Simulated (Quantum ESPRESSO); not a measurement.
# How the atoms sit in MoSe₂

MoSe₂ in the hexagonal space group P6₃/mmc, a = 3.301 Å and c = 13.056 Å. This is the relaxed structure, by vdW-DF2 in Quantum ESPRESSO.

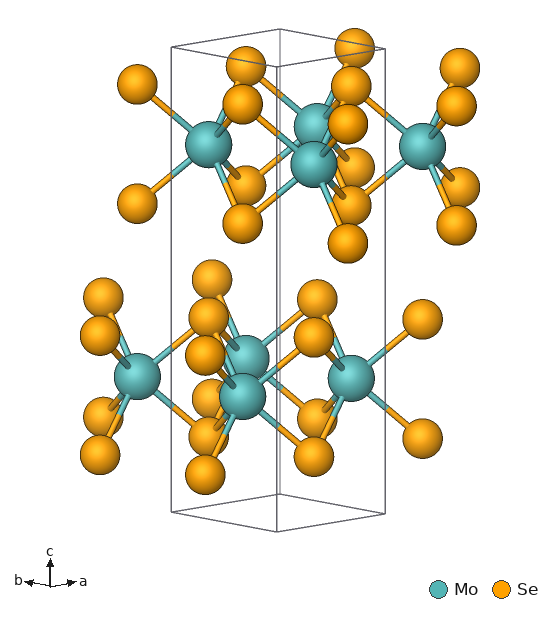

The frame is the conventional cell. Atoms beyond the cell are drawn where they complete the neighbours of those inside.

**How many Se atoms surround each Mo, and how are they arranged?** Six Se, at the corners of a trigonal prism, 2.54 Å away.

**And seen from Se: to which atoms is it bound?** To three Mo.

**Which formula do these two numbers give?** Each Mo has 6 bonds to Se and each Se has 3 to Mo, so there are 6/3 = 2 Se for each Mo: MoSe₂.

Cost of the run (Quantum ESPRESSO's pw.x, cell relaxation, rev-vdW-DF2, MoSe2, 6 atoms, k-mesh 9×9×2, cutoff 612.3 eV): 7.2 min of wall time on 4 MPI ranks of Arm Neoverse V1, shared host.

[This study's Quantum ESPRESSO runs used version 7.5.]
